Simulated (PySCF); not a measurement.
# 2-amino-1-fluorobenzene: NMR shifts at several levels of theory, part 1 of 2

How much do the NMR shifts of 2-amino-1-fluorobenzene (`Nc1ccccc1F`) depend on the level of theory, and what does each level cost?

Computed with PySCF 2.14.0, with density-fitted response routines of our own, on a single molecule in the gas phase. Atoms count from 0, in the outputs and in this text.

**Measured values to compare with.**

From Viesser, Ducati, Tormena, Autschbach, PCCP 2018 (ESI), for a solution: 13C shift of C6 in CDCl3 against TMS 151.94 ppm.

G. Saielli, R. Bini, A. Bagno, Computational 19F NMR. 2. Organic compounds, RSC Adv. 2014, ESI (exp. from Berger-Braun-Kalinowski 1994 and Everett 1995) reports: 19F shift of F7 against CFCl3 (phase not stated) -135.9 ppm.

The runs below are set against these values where they give the same quantity.

### Step 1. The starting structure

14 atoms, charge 0, multiplicity 1; geometry from: GFN2-xTB.

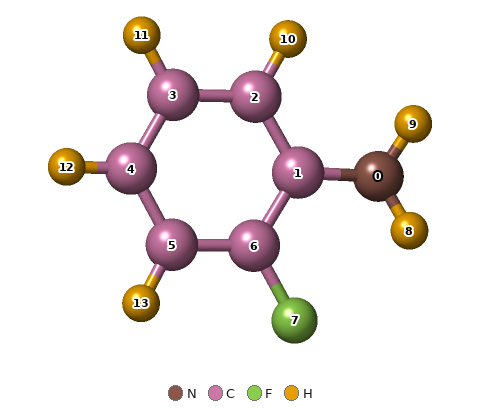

As it starts; nitrogen brown, carbon pink, fluorine green, hydrogen amber, atoms numbered.

### Step 2. Relaxing the molecule at PBE0-D3(BJ)/def2-SVP

The job: settings as JSON, then the geometry in Å.

```
{"job": {"xc": "PBE0", "basis": "def2-SVP", "d3": "d3bj", "grid": 1, "kind": "geom"}, "charge": 0, "multiplicity": 1}
N     -2.287275    -0.114053     0.045049
C     -0.913759    -0.064283     0.040093
C     -0.131060    -1.140680     0.458968
C      1.247312    -1.092588     0.374460
C      1.886628     0.028051    -0.127677
C      1.134731     1.114208    -0.545873
C     -0.237476     1.053742    -0.456857
F     -0.978982     2.126478    -0.851111
H     -2.767962     0.766422    -0.043985
H     -2.718619    -0.786818     0.655810
H     -0.624257    -2.018210     0.850957
H      1.828382    -1.939120     0.707961
H      2.962386     0.060992    -0.193200
H      1.599272     2.005387    -0.936761
```

The log of the run:

```text
step   0  E = -386.14249444  max force = 0.015698
step   1  E = -386.14387370  max force = 0.003833
step   2  E = -386.14389504  max force = 0.001117
step   3  E = -386.14389864  max force = 0.001511
step   4  E = -386.14390917  max force = 0.000426
optimisation converged
```

It took 39 s on 1 thread, shared host.

Step by step:

| step | energy from step 0 (eV) | largest force component (eV/Å) |
| --- | --- | --- |
| 0 | 0.0000 | 0.8072 |
| 1 | -0.0375 | 0.1971 |
| 2 | -0.0381 | 0.0574 |
| 3 | -0.0382 | 0.0777 |
| 4 | -0.0385 | 0.0219 |

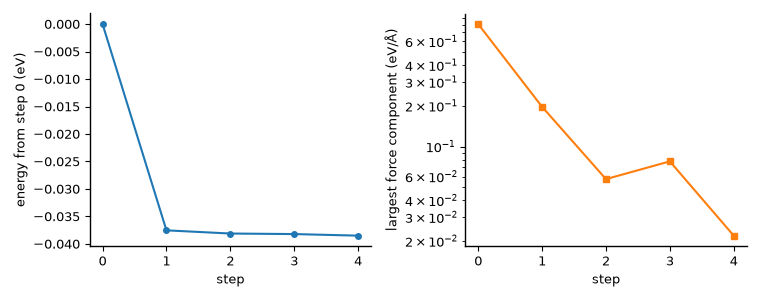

Energy and largest force along the relaxation.

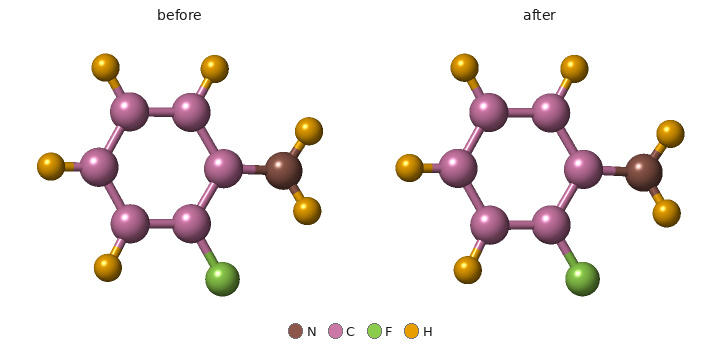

The geometry before (left) and after (right).

Close pairs (by a distance rule), those that changed most:

| bond | before (Å) | after (Å) | change (Å) |
| --- | --- | --- | --- |
| C6–F7 | 1.362 | 1.344 | -0.018 |
| C5–H13 | 1.078 | 1.092 | +0.013 |
| C4–H12 | 1.078 | 1.091 | +0.013 |
| C2–H10 | 1.080 | 1.093 | +0.013 |
| C3–H11 | 1.080 | 1.092 | +0.013 |
| C2–C3 | 1.382 | 1.394 | +0.012 |
| C4–C5 | 1.386 | 1.397 | +0.011 |
| C3–C4 | 1.384 | 1.393 | +0.009 |

The next job starts from the end point, and lists it.

| at the end point | value |
| --- | --- |
| point group (found at 0.08 Å tolerance) | C1 |
| rotational constants (GHz, main isotopes) | 3.332, 2.220, 1.333 |
| dipole moment (D) | 1.75 |

### Step 3. Nuclear shieldings: PBE0/def2-SVP

The job: settings as JSON, then the geometry in Å.

```
{"job": {"kind": "nmr", "xc": "PBE0", "basis": "def2-SVP", "pop": true}, "charge": 0, "multiplicity": 1}
N     -2.405842    -0.086205     0.094754
C     -1.029633    -0.067102     0.083072
C     -0.237987    -1.142766     0.510867
C      1.152176    -1.088955     0.428913
C      1.792872     0.037559    -0.081858
C      1.024822     1.122871    -0.509812
C     -0.352686     1.054996    -0.422891
F     -1.105101     2.096021    -0.819033
H     -2.857619     0.815924     0.024991
H     -2.844954    -0.722671     0.745265
H     -0.730749    -2.033897     0.908538
H      1.739432    -1.944368     0.770512
H      2.881519     0.079249    -0.146364
H      1.479571     2.030707    -0.911038
```

Level: GIAO PBE0/def2-SVP NMR shielding, non-relativistic, gas phase.

The log of the run:

```text
coarse grid: 12384 points
cycle   1  E = -386.0206500788  dE =  1.333e+00  |g| = 5.335e-01  |ddm| = 4.582e+00
cycle   2  E = -385.9829548112  dE =  3.770e-02  |g| = 6.856e-01  |ddm| = 1.249e+00
cycle   3  E = -386.0789916287  dE = -9.604e-02  |g| = 1.095e-01  |ddm| = 7.313e-01
cycle   4  E = -386.0820231618  dE = -3.032e-03  |g| = 3.659e-02  |ddm| = 1.692e-01
cycle   5  E = -386.0823487032  dE = -3.255e-04  |g| = 1.296e-02  |ddm| = 5.347e-02
cycle   6  E = -386.0823889320  dE = -4.023e-05  |g| = 2.754e-03  |ddm| = 1.781e-02
cycle   7  E = -386.0823906353  dE = -1.703e-06  |g| = 7.718e-04  |ddm| = 3.512e-03
final grid: 122080 points
cycle   8  E = -386.1323031832  dE = -2.613e-05  |g| = 7.291e-03  |ddm| = 3.576e-02
cycle   9  E = -386.1322982534  dE =  4.930e-06  |g| = 9.089e-03  |ddm| = 1.839e-02
cycle  10  E = -386.1323160882  dE = -1.783e-05  |g| = 1.145e-03  |ddm| = 1.053e-02
cycle  11  E = -386.1323163373  dE = -2.491e-07  |g| = 1.566e-04  |ddm| = 1.374e-03
cycle  12  E = -386.1323163406  dE = -3.351e-09  |g| = 1.036e-04  |ddm| = 3.067e-04
cycle  13  E = -386.1323163436  dE = -2.974e-09  |g| = 1.951e-05  |ddm| = 1.444e-04
cycle  14  E = -386.1323163437  dE = -9.481e-11  |g| = 5.493e-06  |ddm| = 2.779e-05
converged SCF energy = -386.1323163437

GIAO shielding tensors (ppm)
atom      isotropic    diamagn.    paramagn.     s11        s22        s33       span
  0 N      212.735     307.143     -94.408    184.340    208.994    244.869     60.530
  1 C       60.787     260.670    -199.882     -5.052     25.462    161.951    167.002
  2 C       82.291     251.661    -169.370      3.234     70.298    173.341    170.106
  3 C       71.720     251.551    -179.831    -28.384     57.120    186.424    214.808
  4 C       79.809     251.968    -172.159    -11.455     66.229    184.652    196.107
  5 C       80.186     252.554    -172.368      0.095     61.823    178.640    178.545
  6 C       45.088     252.480    -207.391    -15.207     49.405    101.067    116.274
  7 F      341.841     471.827    -129.986    278.924    315.768    430.831    151.907
  8 H       28.192      30.672      -2.480     19.890     28.913     35.773     15.883
  9 H       28.849      29.611      -0.762     21.673     27.313     37.561     15.888
 10 H       24.938      32.665      -7.727     21.131     25.022     28.660      7.529
 11 H       24.611      30.487      -5.875     21.377     25.181     27.276      5.900
 12 H       24.974      30.415      -5.441     21.570     26.145     27.206      5.636
 13 H       24.556      30.881      -6.325     21.407     24.712     27.547      6.140
```

It took 13 s on 1 thread, shared host.

Shifts follow as δ = σ(reference) − σ, with reference shieldings (ppm) from runs at the same level and on the same kind of geometry: 1H TMS 31.34, 13C TMS 193.7, 19F CFCl3 214.6, 15N NH3 269.8. The references are single molecules in the gas phase, so shifts against H2O, NH3, PH3, H3PO4 or CFCl3 are not on the usual liquid scales and can be off by tens of ppm. Atoms listed in one row are averaged.

| atoms | environment | σ (ppm) | δ (ppm) | measured |
| --- | --- | --- | --- | --- |
| C6 | aromatic carbon bearing fluorine | 45.1 | 148.6 | 151.9 [a] |
| C1 | aromatic carbon bearing nitrogen | 60.8 | 132.9 | – |
| C3 | aromatic CH | 71.7 | 122.0 | – |
| C4 | aromatic CH | 79.8 | 113.9 | – |
| C5 | aromatic CH | 80.2 | 113.5 | – |
| C2 | aromatic CH | 82.3 | 111.4 | – |
| H13 | hydrogen on an aromatic CH | 24.56 | 6.79 | – |
| H11 | hydrogen on an aromatic CH | 24.61 | 6.73 | – |
| H10 | hydrogen on an aromatic CH | 24.94 | 6.40 | – |
| H12 | hydrogen on an aromatic CH | 24.97 | 6.37 | – |
| H8, H9 | hydrogen on an aniline-type nitrogen | 28.52 | 2.82 | – |
| N0 | aniline-type nitrogen | 212.7 | 57.1 | – |
| F7 | aryl fluorine | 341.8 | -127.2 | -135.9 [b] |

Measured data from: [a] solution, CDCl3; Viesser, Ducati, Tormena, Autschbach, PCCP 2018 (ESI), against TMS; [b] G. Saielli, R. Bini, A. Bagno, Computational 19F NMR. 2. Organic compounds, RSC Adv. 2014, ESI (exp. from Berger-Braun-Kalinowski 1994 and Everett 1995), against CFCl3.

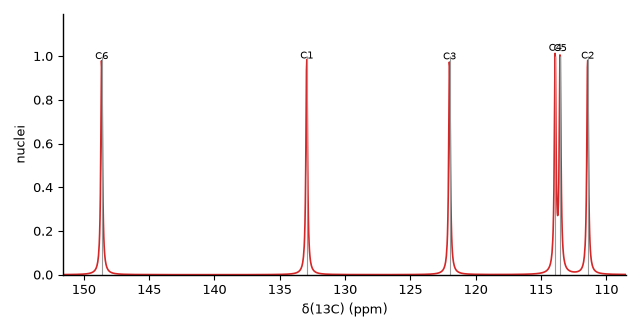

13C lines at the computed shifts, without couplings. Lines are broadened to a width of 0.15 ppm (Lorentzian).

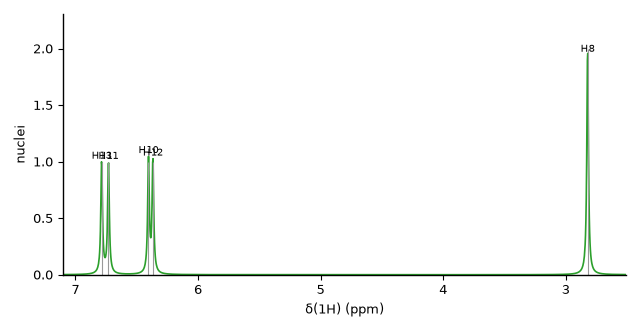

1H lines at the computed shifts, without couplings. Lines are broadened to a width of 0.02 ppm (Lorentzian).

Charges from the same density, by scheme (e):

| atoms | Mulliken | IAO | Hirshfeld | ESP fit |
| --- | --- | --- | --- | --- |
| N0 | -0.13 | -0.49 | -0.19 | -0.70 |
| C1 | -0.04 | 0.09 | 0.03 | 0.18 |
| C2 | -0.05 | -0.20 | -0.08 | -0.23 |
| C3 | -0.02 | -0.15 | -0.06 | -0.21 |
| C4 | -0.02 | -0.17 | -0.07 | -0.11 |
| C5 | -0.09 | -0.18 | -0.07 | -0.31 |
| C6 | 0.26 | 0.24 | 0.06 | 0.28 |
| F7 | -0.23 | -0.27 | -0.08 | -0.19 |

IAO charges:

N0 -0.49; C1 0.09; C2 -0.20; C3 -0.15; C4 -0.17; C5 -0.18; C6 0.24; F7 -0.27; H8 0.27; H9 0.26; H10 0.14; H11 0.15; H12 0.15; H13 0.16

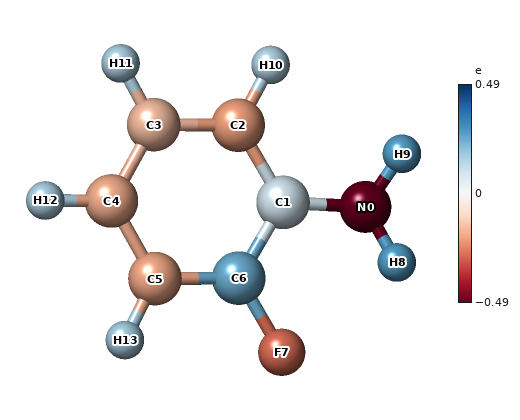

IAO charges, as colours on the atoms.

Mayer bond orders: N0–C1 1.23, C1–C2 1.34, C2–C3 1.39, C3–C4 1.39, C4–C5 1.34, C5–C6 1.42, C6–F7 1.05, C6–C1 1.28.

### Step 4. NMR shieldings: PBE0/def2-TZVP

Settings changed since step 3:

```diff
@@ -1,2 +1,2 @@
-{"job": {"kind": "nmr", "xc": "PBE0", "basis": "def2-SVP", "pop": true}, "charge": 0, "multiplicity": 1}
+{"job": {"kind": "nmr", "xc": "PBE0", "basis": "def2-TZVP", "pop": true}, "charge": 0, "multiplicity": 1}
 N     -2.405842    -0.086205     0.094754
```

With the program's defaults for keys left out, this is: GIAO PBE0/def2-TZVP NMR shielding, non-relativistic, gas phase.

The log of the run:

```text
coarse grid: 12384 points
cycle   1  E = -386.5088431013  dE =  1.392e+00  |g| = 5.608e-01  |ddm| = 5.709e+00
cycle   2  E = -386.4673538206  dE =  4.149e-02  |g| = 7.305e-01  |ddm| = 1.911e+00
cycle   3  E = -386.5709683105  dE = -1.036e-01  |g| = 1.150e-01  |ddm| = 1.056e+00
cycle   4  E = -386.5738966168  dE = -2.928e-03  |g| = 4.999e-02  |ddm| = 2.060e-01
cycle   5  E = -386.5745275322  dE = -6.309e-04  |g| = 1.234e-02  |ddm| = 6.690e-02
cycle   6  E = -386.5745585629  dE = -3.103e-05  |g| = 4.186e-03  |ddm| = 1.536e-02
cycle   7  E = -386.5745624755  dE = -3.913e-06  |g| = 7.038e-04  |ddm| = 4.937e-03
final grid: 122080 points
cycle   8  E = -386.5593093442  dE = -6.881e-05  |g| = 7.499e-03  |ddm| = 1.053e-01
cycle   9  E = -386.5593046634  dE =  4.681e-06  |g| = 8.954e-03  |ddm| = 1.468e-02
cycle  10  E = -386.5593220355  dE = -1.737e-05  |g| = 1.319e-03  |ddm| = 8.417e-03
cycle  11  E = -386.5593222948  dE = -2.594e-07  |g| = 3.398e-04  |ddm| = 2.789e-03
cycle  12  E = -386.5593223142  dE = -1.939e-08  |g| = 9.061e-05  |ddm| = 5.646e-04
cycle  13  E = -386.5593223158  dE = -1.562e-09  |g| = 4.829e-05  |ddm| = 1.501e-04
cycle  14  E = -386.5593223164  dE = -6.291e-10  |g| = 5.525e-06  |ddm| = 5.743e-05
converged SCF energy = -386.5593223164

GIAO shielding tensors (ppm)
atom      isotropic    diamagn.    paramagn.     s11        s22        s33       span
  0 N      205.005     311.183    -106.179    175.752    198.335    240.927     65.174
  1 C       45.695     254.883    -209.188    -23.443     10.025    150.504    173.947
  2 C       68.734     257.271    -188.538    -17.476     60.940    162.737    180.213
  3 C       57.452     253.519    -196.067    -52.311     48.055    176.613    228.924
  4 C       65.915     255.062    -189.147    -34.214     57.648    174.310    208.525
  5 C       67.093     256.410    -189.316    -18.975     52.225    168.030    187.005
  6 C       28.993     245.114    -216.121    -35.758     35.087     87.651    123.409
  7 F      322.771     474.206    -151.435    257.178    298.606    412.529    155.351
  8 H       27.987      29.993      -2.006     20.076     28.900     34.986     14.910
  9 H       28.601      29.256      -0.654     21.788     27.387     36.629     14.842
 10 H       24.733      31.944      -7.211     21.393     24.102     28.704      7.311
 11 H       24.384      29.943      -5.558     21.351     24.458     27.343      5.992
 12 H       24.711      29.765      -5.055     21.482     25.391     27.260      5.778
 13 H       24.402      30.600      -6.198     21.557     24.032     27.616      6.059
```

It took 41 s on 1 thread, shared host.

This run: δ C6 157.7, C1 141.0, C3 129.2, C4 120.7, H11 7.10, H13 7.08 ppm.

### Step 5. Shielding tensors: PBE0/cc-pVDZ

Settings changed since step 4:

```diff
@@ -1,2 +1,2 @@
-{"job": {"kind": "nmr", "xc": "PBE0", "basis": "def2-TZVP", "pop": true}, "charge": 0, "multiplicity": 1}
+{"job": {"kind": "nmr", "xc": "PBE0", "basis": "cc-pVDZ", "pop": true}, "charge": 0, "multiplicity": 1}
 N     -2.405842    -0.086205     0.094754
```

Method: GIAO PBE0/cc-pVDZ NMR shielding, non-relativistic, gas phase.

The log of the run:

```text
coarse grid: 12384 points
cycle   1  E = -386.3651143551  dE =  1.442e+00  |g| = 5.402e-01  |ddm| = 7.427e+00
cycle   2  E = -386.3275377463  dE =  3.758e-02  |g| = 6.904e-01  |ddm| = 2.006e+00
cycle   3  E = -386.4247297106  dE = -9.719e-02  |g| = 1.144e-01  |ddm| = 1.103e+00
cycle   4  E = -386.4280757815  dE = -3.346e-03  |g| = 3.607e-02  |ddm| = 2.299e-01
cycle   5  E = -386.4283924836  dE = -3.167e-04  |g| = 1.266e-02  |ddm| = 6.623e-02
cycle   6  E = -386.4284305353  dE = -3.805e-05  |g| = 2.939e-03  |ddm| = 2.288e-02
cycle   7  E = -386.4284325028  dE = -1.968e-06  |g| = 7.616e-04  |ddm| = 4.980e-03
final grid: 122080 points
cycle   8  E = -386.4377802087  dE = -3.055e-05  |g| = 7.960e-03  |ddm| = 6.677e-02
cycle   9  E = -386.4377739231  dE =  6.286e-06  |g| = 1.003e-02  |ddm| = 2.953e-02
cycle  10  E = -386.4377958015  dE = -2.188e-05  |g| = 1.271e-03  |ddm| = 1.604e-02
cycle  11  E = -386.4377960984  dE = -2.968e-07  |g| = 1.945e-04  |ddm| = 2.213e-03
cycle  12  E = -386.4377961044  dE = -6.016e-09  |g| = 1.066e-04  |ddm| = 4.073e-04
cycle  13  E = -386.4377961074  dE = -3.016e-09  |g| = 2.748e-05  |ddm| = 1.991e-04
cycle  14  E = -386.4377961076  dE = -2.037e-10  |g| = 5.805e-06  |ddm| = 4.715e-05
converged SCF energy = -386.4377961076

GIAO shielding tensors (ppm)
atom      isotropic    diamagn.    paramagn.     s11        s22        s33       span
  0 N      214.642     310.338     -95.696    184.056    210.151    249.718     65.662
  1 C       61.903     258.186    -196.283     -3.004     28.703    160.012    163.015
  2 C       83.983     256.270    -172.287      3.906     75.125    172.919    169.014
  3 C       73.134     253.824    -180.689    -27.224     61.757    184.871    212.095
  4 C       81.041     254.695    -173.654    -10.697     70.670    183.150    193.847
  5 C       81.680     257.509    -175.830      1.246     66.444    177.348    176.101
  6 C       47.837     252.945    -205.108    -13.116     52.761    103.866    116.982
  7 F      336.720     472.144    -135.424    273.232    314.048    422.881    149.649
  8 H       28.155      31.583      -3.428     19.955     29.050     35.462     15.507
  9 H       28.827      30.558      -1.731     21.841     27.426     37.215     15.374
 10 H       24.897      31.931      -7.034     21.239     24.722     28.731      7.492
 11 H       24.482      30.058      -5.577     21.369     24.948     27.127      5.758
 12 H       24.804      29.981      -5.176     21.492     25.860     27.061      5.569
 13 H       24.549      30.215      -5.666     21.450     24.549     27.649      6.199
```

Wall time 14 s (1 thread, shared host).

In short: δ C6 148.9, C1 134.9, C3 123.6, C4 115.7, H11 6.81, H13 6.74 ppm.

### Step 6. Shielding tensors: PBE0/cc-pVTZ

Settings changed since step 5:

```diff
@@ -1,2 +1,2 @@
-{"job": {"kind": "nmr", "xc": "PBE0", "basis": "cc-pVDZ", "pop": true}, "charge": 0, "multiplicity": 1}
+{"job": {"kind": "nmr", "xc": "PBE0", "basis": "cc-pVTZ", "pop": true}, "charge": 0, "multiplicity": 1}
 N     -2.405842    -0.086205     0.094754
```

Method: GIAO PBE0/cc-pVTZ NMR shielding, non-relativistic, gas phase.

The log of the run:

```text
coarse grid: 12384 points
cycle   1  E = -386.4922535419  dE =  1.392e+00  |g| = 5.595e-01  |ddm| = 8.393e+00
cycle   2  E = -386.4519347575  dE =  4.032e-02  |g| = 7.287e-01  |ddm| = 2.127e+00
cycle   3  E = -386.5540426561  dE = -1.021e-01  |g| = 1.154e-01  |ddm| = 1.181e+00
cycle   4  E = -386.5570643171  dE = -3.022e-03  |g| = 4.784e-02  |ddm| = 2.557e-01
cycle   5  E = -386.5576360741  dE = -5.718e-04  |g| = 1.224e-02  |ddm| = 8.513e-02
cycle   6  E = -386.5576664708  dE = -3.040e-05  |g| = 4.147e-03  |ddm| = 2.273e-02
cycle   7  E = -386.5576702618  dE = -3.791e-06  |g| = 7.108e-04  |ddm| = 6.181e-03
final grid: 122080 points
cycle   8  E = -386.5464446265  dE = -7.614e-05  |g| = 8.057e-03  |ddm| = 1.254e-01
cycle   9  E = -386.5464382678  dE =  6.359e-06  |g| = 1.001e-02  |ddm| = 2.772e-02
cycle  10  E = -386.5464587508  dE = -2.048e-05  |g| = 1.393e-03  |ddm| = 1.522e-02
cycle  11  E = -386.5464590358  dE = -2.850e-07  |g| = 3.214e-04  |ddm| = 3.183e-03
cycle  12  E = -386.5464590528  dE = -1.701e-08  |g| = 9.960e-05  |ddm| = 5.417e-04
cycle  13  E = -386.5464590548  dE = -1.986e-09  |g| = 4.956e-05  |ddm| = 2.240e-04
cycle  14  E = -386.5464590554  dE = -6.589e-10  |g| = 5.950e-06  |ddm| = 8.271e-05
converged SCF energy = -386.5464590554

GIAO shielding tensors (ppm)
atom      isotropic    diamagn.    paramagn.     s11        s22        s33       span
  0 N      204.183     308.851    -104.668    173.000    198.253    241.296     68.296
  1 C       47.646     254.670    -207.024    -20.811     12.826    150.922    171.734
  2 C       70.194     252.736    -182.542    -14.810     62.318    163.074    177.884
  3 C       58.822     252.026    -193.205    -48.939     48.730    176.673    225.612
  4 C       67.059     253.192    -186.133    -31.125     57.880    174.423    205.549
  5 C       68.474     254.646    -186.172    -16.703     53.847    168.276    184.979
  6 C       30.987     241.423    -210.436    -33.902     37.940     88.923    122.824
  7 F      324.036     471.088    -147.052    256.076    302.368    413.664    157.588
  8 H       27.650      31.487      -3.837     19.567     28.413     34.971     15.404
  9 H       28.328      30.946      -2.618     21.423     26.874     36.687     15.264
 10 H       24.593      31.705      -7.112     21.184     24.102     28.492      7.308
 11 H       24.232      30.304      -6.072     21.142     24.483     27.072      5.930
 12 H       24.550      30.188      -5.637     21.257     25.408     26.985      5.728
 13 H       24.257      30.696      -6.440     21.342     24.017     27.411      6.069
```

It took 49 s on 1 thread, shared host.

In short: δ C6 156.3, C1 139.6, C3 128.5, C4 120.2, H11 7.06, H13 7.03 ppm.

### Step 7. NMR shieldings: PBE0/aug-cc-pVDZ

Settings changed since step 6:

```diff
@@ -1,2 +1,2 @@
-{"job": {"kind": "nmr", "xc": "PBE0", "basis": "cc-pVTZ", "pop": true}, "charge": 0, "multiplicity": 1}
+{"job": {"kind": "nmr", "xc": "PBE0", "basis": "aug-cc-pVDZ", "pop": true}, "charge": 0, "multiplicity": 1}
 N     -2.405842    -0.086205     0.094754
```

Level: GIAO PBE0/aug-cc-pVDZ NMR shielding, non-relativistic, gas phase.

The log of the run:

```text
coarse grid: 12384 points
cycle   1  E = -386.3945813054  dE =  1.429e+00  |g| = 5.121e-01  |ddm| = 2.541e+01
cycle   2  E = -386.3562268021  dE =  3.835e-02  |g| = 6.676e-01  |ddm| = 4.673e+00
cycle   3  E = -386.4510317669  dE = -9.480e-02  |g| = 1.067e-01  |ddm| = 2.264e+00
cycle   4  E = -386.4538526919  dE = -2.821e-03  |g| = 3.944e-02  |ddm| = 4.871e-01
cycle   5  E = -386.4542504644  dE = -3.978e-04  |g| = 1.093e-02  |ddm| = 1.731e-01
cycle   6  E = -386.4542760858  dE = -2.562e-05  |g| = 3.797e-03  |ddm| = 5.086e-02
cycle   7  E = -386.4542795114  dE = -3.426e-06  |g| = 6.608e-04  |ddm| = 1.293e-02
final grid: 122080 points
cycle   8  E = -386.4636448425  dE = -3.788e-05  |g| = 7.959e-03  |ddm| = 4.543e-01
cycle   9  E = -386.4636366811  dE =  8.161e-06  |g| = 1.040e-02  |ddm| = 9.163e-02
cycle  10  E = -386.4636606083  dE = -2.393e-05  |g| = 1.265e-03  |ddm| = 3.627e-02
cycle  11  E = -386.4636608960  dE = -2.878e-07  |g| = 2.176e-04  |ddm| = 4.672e-03
cycle  12  E = -386.4636609043  dE = -8.261e-09  |g| = 7.802e-05  |ddm| = 1.248e-03
cycle  13  E = -386.4636609055  dE = -1.161e-09  |g| = 4.374e-05  |ddm| = 4.272e-04
cycle  14  E = -386.4636609060  dE = -5.441e-10  |g| = 5.401e-06  |ddm| = 1.639e-04
converged SCF energy = -386.4636609060

GIAO shielding tensors (ppm)
atom      isotropic    diamagn.    paramagn.     s11        s22        s33       span
  0 N      213.242     287.669     -74.426    183.914    208.808    247.005     63.090
  1 C       60.811     201.634    -140.823     -3.787     27.850    158.370    162.157
  2 C       82.566     226.758    -144.192      1.459     74.285    171.954    170.496
  3 C       71.881     228.567    -156.686    -30.328     62.202    183.768    214.095
  4 C       79.821     232.396    -152.576    -13.643     71.106    181.999    195.643
  5 C       81.305     221.869    -140.564      0.855     66.325    176.736    175.880
  6 C       46.291     255.345    -209.054    -14.323     51.713    101.483    115.806
  7 F      331.959     447.270    -115.312    269.269    307.001    419.606    150.338
  8 H       27.628      33.823      -6.195     19.807     28.423     34.654     14.846
  9 H       28.237      29.829      -1.591     21.525     26.903     36.284     14.759
 10 H       24.612      35.779     -11.167     21.320     24.026     28.491      7.172
 11 H       24.285      37.973     -13.688     21.300     24.376     27.179      5.879
 12 H       24.596      37.009     -12.412     21.393     25.283     27.113      5.720
 13 H       24.287      35.614     -11.327     21.477     23.950     27.434      5.958
```

Run time: 31 s. Hardware: 1 thread, shared host.

Key values: δ C6 148.8, C1 134.3, C3 123.2, C4 115.3, H11 7.11, H13 7.11 ppm.

(Continued in part 2 of 2.)
